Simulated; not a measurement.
# Dielectric function of HfO₂

HfO₂, cubic, space group Fm3̄m (No. 225), a = 5.115 Å. The response was computed with r²SCAN, for independent particles, on a mesh of 10 × 10 × 10 k-points, with Gaussian lines of 0.17 eV full width.

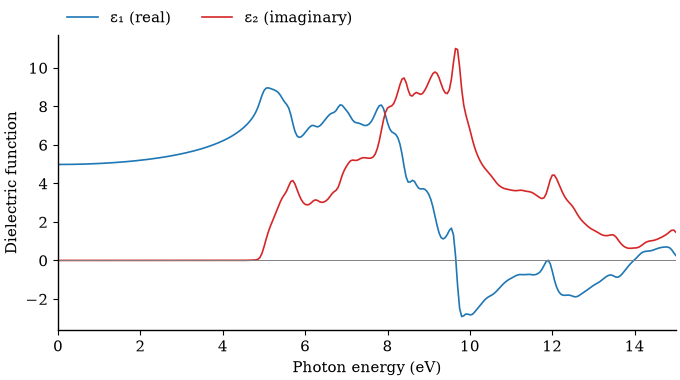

With the ions held still, the dielectric constant at zero frequency is 4.98; its root, 2.23, is the refractive index between the lattice vibrations and the gap. ε₂ is largest at 9.7 eV, where it reaches 11.0, with further clear peaks at 8.4, 9.2 and 12.0 eV. ε₁ first turns negative at 9.7 eV. The smallest vertical gap on the mesh is 4.21 eV, yet ε₂ stays very small up to about 5.0 eV: the transitions in between are weak.

Weak waves in the curves can still stem from the k-mesh. Excitons are missing, so measured absorption is stronger near its onset. Local fields are left out too. r²SCAN as a rule gives too small a gap, so direct absorption probably starts at a higher energy in the real crystal. Spin–orbit coupling, sizeable for Hf, isn't included. As a pure bulk crystal this form is stable only at raised temperature.

Measured cost: 16 s on 4 threads of Arm Neoverse V1, shared host (SCF and optical response, r2SCAN, HfO2, 3 atoms, k-mesh 8×8×8, cutoff 500 eV, dense mesh 10×10×10).
